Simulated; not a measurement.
# C₃H₆ClFO: reading failed and doubtful runs

3 inputs were typed for C₃H₆ClFO. Each is run as it stands; the log then has to tell whether the result can be used.

Method: the settings change from run to run; program: unnamed code, Gaussian basis.

## 1. The relaxed structure

The geometry comes from an earlier relaxation with PBE0-D4 in a triple-zeta def2 set; it is a stationary point, not always the lowest conformer.

SMILES `COC(C)(F)Cl`, 12 atoms, charge 0, spin multiplicity 1.

Atoms are counted from 1 here; the program's logs count them from 0.

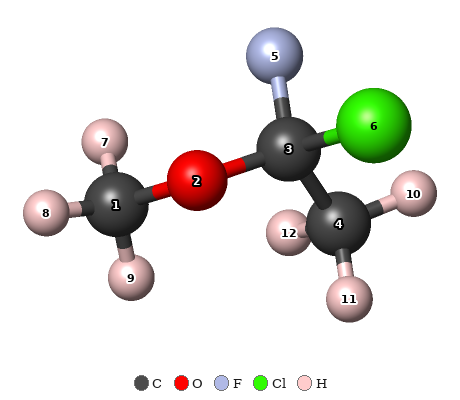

The structure; carbon dark grey, oxygen red, fluorine light blue, chlorine green, hydrogen pink; atoms are numbered from 1 in the order of the file.

## 2. Input 1

in.yaml reads:

```yaml
crystal:
  periodic: [false, false, false]
  atoms:
    - {symbol: C, position_ang: [-0.625945, -1.505389, 0.265377]}
    - {symbol: O, position_ang: [-0.690924, -0.247156, 0.918831]}
    - {symbol: C, position_ang: [-0.321803, 0.830526, 0.171280]}
    - {symbol: C, position_ang: [1.070199, 0.792029, -0.407385]}
    - {symbol: F, position_ang: [-1.210723, 0.998165, -0.860056]}
    - {symbol: Cl, position_ang: [-0.499443, 2.241896, 1.248619]}
    - {symbol: H, position_ang: [-1.145768, -1.481882, -0.695175]}
    - {symbol: H, position_ang: [-1.128505, -2.207766, 0.927266]}
    - {symbol: H, position_ang: [0.408810, -1.829561, 0.121521]}
    - {symbol: H, position_ang: [1.278484, 1.732301, -0.914190]}
    - {symbol: H, position_ang: [1.796520, 0.641717, 0.390346]}
    - {symbol: D, position_ang: [1.146097, -0.020080, -1.132331]}
basis:
  gaussian: {orbitals: def2-mTZVP}
hamiltonian: {xc: {name: PBE}}
output: {forces: true}
```

Command:

```bash
dft run in.yaml --threads 4 --pin off --events-out ev --progress --plain --max-ram 10444MiB
```

Log:

```text
Error: YAML parse error: error: line 15 column 16: `D` is not an element symbol (H … Og, case-exact)
  --> <input>:15:16
   |
13 |     - {symbol: H, position_ang: [1.278484, 1.732301, -0.914190]}
14 |     - {symbol: H, position_ang: [1.796520, 0.641717, 0.390346]}
15 |     - {symbol: D, position_ang: [1.146097, -0.020080, -1.132331]}
   |                ^ `D` is not an element symbol (H … Og, case-exact)
16 | basis:
17 |   gaussian: {orbitals: def2-mTZVP}
   |
```

It took 0.05 s on 4 threads of Intel Xeon at 2.50GHz, shared host.

Diagnosis: Refused before any calculation. An element symbol is wrong. Cure: correct the symbol.

## 3. Input 2

in.yaml reads:

```yaml
crystal:
  periodic: [false, false, false]
  atoms:
    - {symbol: C, position_ang: [-0.625945, -1.505389, 0.265377]}
    - {symbol: O, position_ang: [-0.690924, -0.247156, 0.918831]}
    - {symbol: C, position_ang: [-0.321803, 0.830526, 0.171280]}
    - {symbol: C, position_ang: [1.070199, 0.792029, -0.407385]}
    - {symbol: F, position_ang: [-1.210723, 0.998165, -0.860056]}
    - {symbol: Cl, position_ang: [-0.499443, 2.241896, 1.248619]}
    - {symbol: H, position_ang: [-1.145768, -1.481882, -0.695175]}
    - {symbol: H, position_ang: [-1.128505, -2.207766, 0.927266]}
    - {symbol: H, position_ang: [0.408810, -1.829561, 0.121521]}
    - {symbol: H, position_ang: [1.278484, 1.732301, -0.914190]}
    - {symbol: H, position_ang: [1.796520, 0.641717, 0.390346]}
    - {symbol: H, position_ang: [1.146097, -0.020080, -1.132331]}
basis:
  gaussian: {orbitals: "6-311G**"}
hamiltonian: {xc: {name: wB97M-V}}
accuracy: high
output: {forces: true}
```

Launched as before.

Log:

```text
Error: <dir> can't be read: No such file or directory (os error 2)
```

It took 0.06 s on 4 threads of Intel Xeon at 2.50GHz, shared host.

**Diagnosis.** The run ended at the input check. It says: «<dir> can't be read: No such file or directory (os error 2)» No basis of that name is known. What to do: choose a basis that the program's library holds for every element.

## 4. Input 3

in.yaml reads:

```yaml
crystal:
  periodic: [false, false, false]
  atoms:
    - {symbol: C, position_ang: [-1.634215, -3.070792, 0.392188]}
    - {symbol: O, position_ang: [-1.441999, -0.345529, 1.892809]}
    - {symbol: C, position_ang: [-0.964146, 1.625240, 0.537035]}
    - {symbol: C, position_ang: [1.897342, 1.429619, -0.506452]}
    - {symbol: F, position_ang: [-3.160120, 1.994455, -2.518956]}
    - {symbol: Cl, position_ang: [-1.058882, 4.550902, 2.382390]}
    - {symbol: H, position_ang: [-2.840198, -3.204105, -1.528523]}
    - {symbol: H, position_ang: [-2.833821, -4.968637, 2.035850]}
    - {symbol: H, position_ang: [0.802960, -3.631820, 0.248494]}
    - {symbol: H, position_ang: [2.853593, 4.348086, -1.979709]}
    - {symbol: H, position_ang: [4.331333, 1.659902, 0.913792]}
    - {symbol: H, position_ang: [2.598519, 0.425194, -2.508765]}
basis:
  gaussian: {orbitals: def2-SVP}
hamiltonian: {xc: {name: PBE}, dispersion: d4}
accuracy: high
scf: {lower_state_search: off}
```

Same command.

Log, shortened:

```text
Functional definition: PBE
  name "PBE"
  cite "Perdew, Burke & Ernzerhof, Phys. Rev. Lett. 77, 3865 (1996) doi:10.1103/PhysRevLett.77.3865"
  parent pbe
[...]
2215 factors; integrals over basis functions are off by at most 5.7e-8 eV
[...]
mean field -20421.21765096 eV, -750.4659066742 hartree, gradient 2.6e-8 eV, S^2 0.000000; 0 other end points of the search recorded, 0 dependent functions left out
reference -20421.21765653 eV, -750.4659068790 hartree; 29, 29 occupied and 89, 89 virtual orbitals, 2215 factors
Total energy: -20421.33177901 eV, -750.4701008029 hartree
Checks for a lower state left out: stability, starts, cluster_reference, orbital_swaps, neighbouring_geometries, increment
```

Wall time 21 s (4 threads of Intel Xeon at 2.50GHz, shared host).

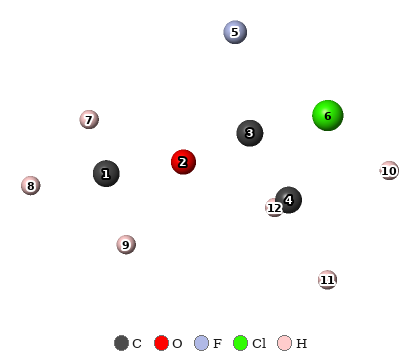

The geometry of this input.

**Diagnosis.** The run converged, but a converged run isn't a right one. The geometry is stretched to more than twice its size. The shortest distance is 2.27 Å (C1–H7), against 1.09 Å in the relaxed molecule. Its coordinates are also moved off the relaxed structure. Its energy is no property of the relaxed molecule. Cure: use the relaxed coordinates.

## 5. Summary

| input | level | ended | cause | time |
| --- | --- | --- | --- | --- |
| 1 | PBE/def2-mTZVP | refused | an element symbol is wrong | 0.05 s |
| 2 | wB97M-V/6-311G** | refused | no basis of that name is known | 0.06 s |
| 3 | PBE/def2-SVP | converged | the geometry is stretched to more than twice its size | 21 s |

**Reading.** 2 refused, 1 converged. A refusal costs next to no computing time. The dangerous case is the input that converges on a wrong geometry, charge, spin, basis or grid: often only a look at the input shows it.
